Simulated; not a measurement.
# Neighbours in Tl₂SiF₆, shell by shell

Tl₂SiF₆, cubic, space group Fm3̄m (No. 225), a = 8.425 Å. This is the relaxed structure, by PBEsol.

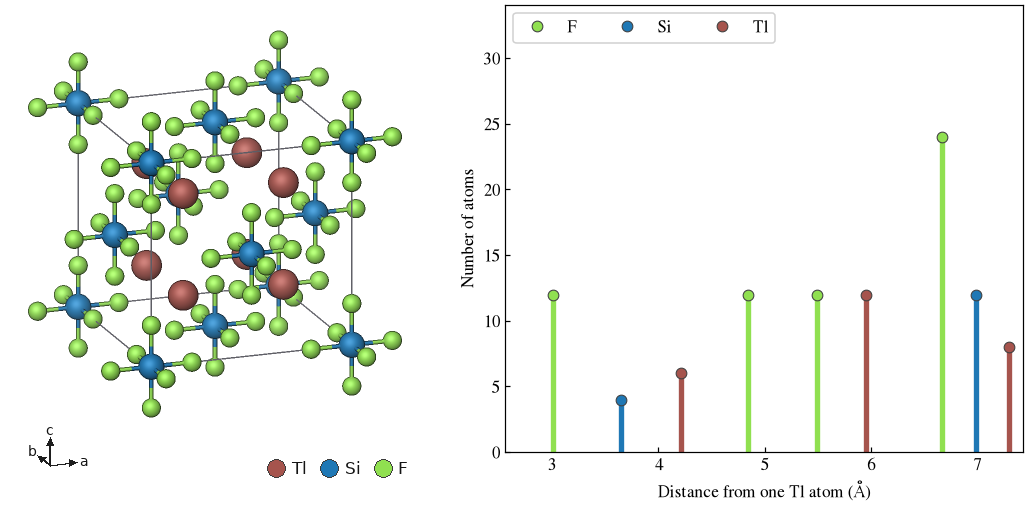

Counting outward from one Tl, the atoms come in shells: 12 F at 3.01 Å, 4 Si at 3.65 Å, 6 Tl at 4.21 Å and 12 F at 4.84 Å. These are the distances at which a pair distribution function of the crystal peaks. The nearest other Tl atoms lie 4.21 Å away, 1.40 times as far as the first shell.

| distance (Å) | element | atoms |
| --- | --- | --- |
| 3.005 | F | 12 |
| 3.648 | Si | 4 |
| 4.212 | Tl | 6 |
| 4.839 | F | 12 |
| 5.489 | F | 12 |
| 5.957 | Tl | 12 |
| 6.672 | F | 24 |
| 6.985 | Si | 12 |
| 7.296 | Tl | 8 |

Whether Tl₂SiF₆ takes this structure at room conditions isn't tested here.

Cost of the run (cell relaxation, PBEsol, Tl2SiF6, 9 atoms, k-mesh 4×4×4, cutoff 420 eV): 4.6 s of wall time on 8 threads of Arm Neoverse V2, shared host.
